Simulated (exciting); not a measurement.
Consider ZrO2, space group P4_2/nmc.

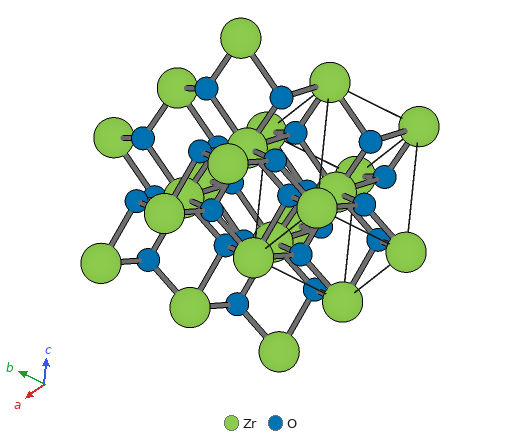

The structure (zirconium green, oxygen blue). 2×2×1 cells are drawn. Some periodic images of atoms are drawn too.

```cif
data_structure
_symmetry_space_group_name_H-M 'P 1'
_symmetry_Int_Tables_number 1
_cell_length_a 3.5961
_cell_length_b 3.5961
_cell_length_c 5.1770
_cell_angle_alpha 90.000
_cell_angle_beta 90.000
_cell_angle_gamma 90.000
_cell_volume 66.95
loop_
_atom_site_label
_atom_site_type_symbol
_atom_site_fract_x
_atom_site_fract_y
_atom_site_fract_z
_atom_site_occupancy
Zr1 Zr 0.50000 0.50000 0.50000 1
Zr2 Zr 0.00000 0.00000 0.00000 1
O3 O 0.50000 0.00000 0.79700 1
O4 O 0.50000 0.00000 0.29700 1
O5 O 0.00000 0.50000 0.70300 1
O6 O 0.00000 0.50000 0.20300 1
```

Absorber: atom 1, with 4 O at 2.08 Å and 4 O at 2.37 Å (distorted cubic, site symmetry -4m2). Method: exciting, all-electron LAPW+lo, PBE, exchange and screened direct term (singlet BSE), 4×4×2 shifted k points, 35 conduction bands, |G+q| up to 3 bohr⁻¹ (2 in the exchange term), full RPA screening with nempty = 60, Lorentzian half width 0.79 eV.

Q: Predict the Zr L₃ near-edge structure at this level.

Bound core exciton? Yes on this mesh: the first bright state (over 5 % of the brightest) lies at -3.46 eV from the Kohn–Sham onset and at -3.69 eV from the lowest bare transition of its own mesh. Maxima (height): -3.4 eV (0.81), -1.5 eV (1.00) and 15.0 eV (0.09).

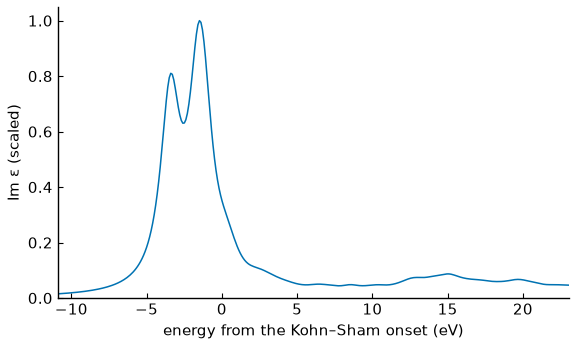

Energy from the Kohn–Sham onset, core level to the lowest empty state found on the meshes used; Im ε in relative units.

A mesh of 32 points doesn't converge binding energies, and fine structure above the first lines is partly noise of the mesh. The kernel cutoff is low for a compact core orbital, so the effect of exchange is a lower bound. The zero comes from the unshifted 4×4×3 ground-state mesh; it is exact only where the band minimum lies on that mesh. The conduction states carry no spin here, so the exchange coupling to the spinor core hole is only partly held. This core level is treated alone, with no coupling to its spin–orbit partner. The Kohn–Sham onset, 2171 eV, is no photon energy (tabulated edge of the element: 2223 eV): the scale needs a rigid shift. No quasiparticle correction widens the gap or stretches the bands. Vibrations and energy-dependent lifetimes are left out. The structure is a published determination, not relaxed.

Measured cost of this study's runs, whether or not they are used above (exciting, PBE, LAPW, ZrO2, 6 atoms), on shared hosts:

| run | k-mesh | empty bands | hardware | runs | wall time |
| --- | --- | --- | --- | --- | --- |
| SCF | 4×4×3 | – | 2 MPI ranks of Arm Neoverse V2 | 2 | 88 to 92 s each |
| core-level BSE | 4×4×2 | 35 | 2 MPI ranks of Arm Neoverse V2 | 1 | 21 min |
| independent-particle core spectrum, from stored matrix elements | 4×4×2 | 35 | 2 threads of Arm Neoverse V2 | 1 | 1.5 s |
| core-level BSE without the direct term, from stored matrix elements | 4×4×2 | 35 | 2 threads of Arm Neoverse V2 | 1 | 82 s |
| core-level BSE, from stored matrix elements | 4×4×2 | 35 | 2 threads of Arm Neoverse V2 | 1 | 84 s |
| core-level BSE (altered settings) | 4×4×2 | 35 | 2 MPI ranks of Arm Neoverse V2 | 1 | 9.2 min |
| SCF (altered settings) | 4×4×3 | – | 2 MPI ranks of Arm Neoverse V2 | 1 | 92 s |
| core-level BSE (altered settings) | 2×2×2 | 35 | 2 MPI ranks of Arm Neoverse V2 | 1 | 3.8 min |

Each time is that of one step. Some steps read the files of earlier runs, which need not all be listed here.

[Banner, clock and machine lines of the logs are left out without a mark of their own.]

[Logs are printed without paths, hosts, clocks, repeated set-up lines and the standing remarks that a program may print on its own settings, such as how far it seeks lower states.]

[Hosts, paths, dates, database ids (printed as entryN), source tags and the programs' standing remarks are cut or masked in the printed files.]
